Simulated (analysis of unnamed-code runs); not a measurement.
# Br_i in KBr: formation energy and charge states

A Br interstitial, placed in a void with 8 neighbours (Br_i) in KBr (Fm3̄m), in a supercell of 54 atoms, by LDA. Zero on the horizontal axis is the valence edge.

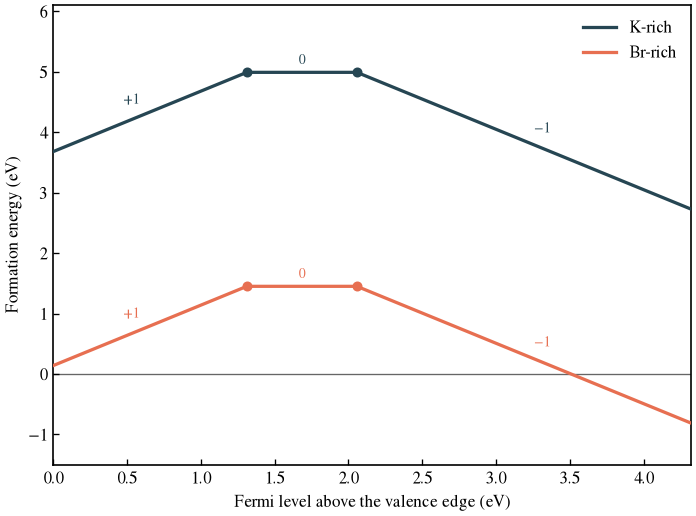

From the valence edge to the conduction edge the lowest charge state goes +1 → 0 → −1. The transition levels are ε(+1/0) = 1.31 eV and ε(0/−1) = 2.06 eV above the valence edge. Going from K-rich to Br-rich conditions lowers all formation energies by 3.54 eV and leaves the transition levels where they are. Under Br-rich conditions the energy falls below zero for some positions of the Fermi level, where the crystal would take up the defect by itself. Compounds other than the host aren't considered in these limits. Charge states from +1 to −1 were run. Only this site was run; in some charge states another one may be lower. Charged states carry corrections for the periodic images and the potential's zero, of up to 0.48 eV. The gap of 4.32 eV is that of LDA, which is as a rule too small; with a hybrid functional levels can move by an eV or more too.

Values given without a source come from calculations.

Measured cost of this study's runs, whether or not they are used above (relaxation of atoms, K27Br28, 55 atoms, k-mesh 1×1×1, cutoff 420 eV), all on 2 threads of Arm Neoverse V1, shared host:

| level | charge | wall time |
| --- | --- | --- |
| LDA | -1 | 3.4 min |
| LDA | +1 | 11 min |
| LDA, spin-polarised | 0 | 24 min |
